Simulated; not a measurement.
# Heat capacity of Ge from its phonons

Germanium (Ge) in the cubic space group Fd3̄m, a = 5.621 Å. The phonons behind the curve were computed with LDA by density-functional perturbation theory on 4 × 4 × 4 wavevectors (a plane-wave cutoff of 420 eV and 16 × 16 × 16 k-points), at the computed lattice constants.

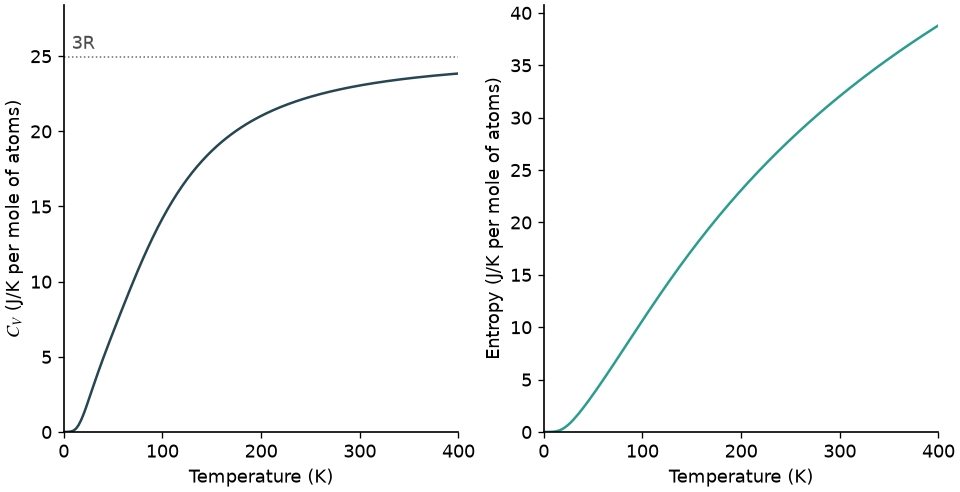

At 300 K the heat capacity is 23.0 J/K per mole of atoms, 92 % of the classical 3R = 24.9. Half of 3R is reached at 87 K and 90 % at 258 K. The highest phonon frequency is 290 cm⁻¹, which corresponds to 418 K: far below that temperature the stiffest modes are hardly excited. The vibrational entropy at 300 K is 32.0 J/K per mole of atoms. The calculation is harmonic and at constant volume, so a measured heat capacity at constant pressure lies somewhat higher at high temperature.

Cost of the run (DFPT phonons, LDA, Ge, 2 atoms, k-mesh 16×16×16, cutoff 420 eV, q-mesh 4×4×4): 3 min of wall time on 8 threads of Arm Neoverse V2, shared host.
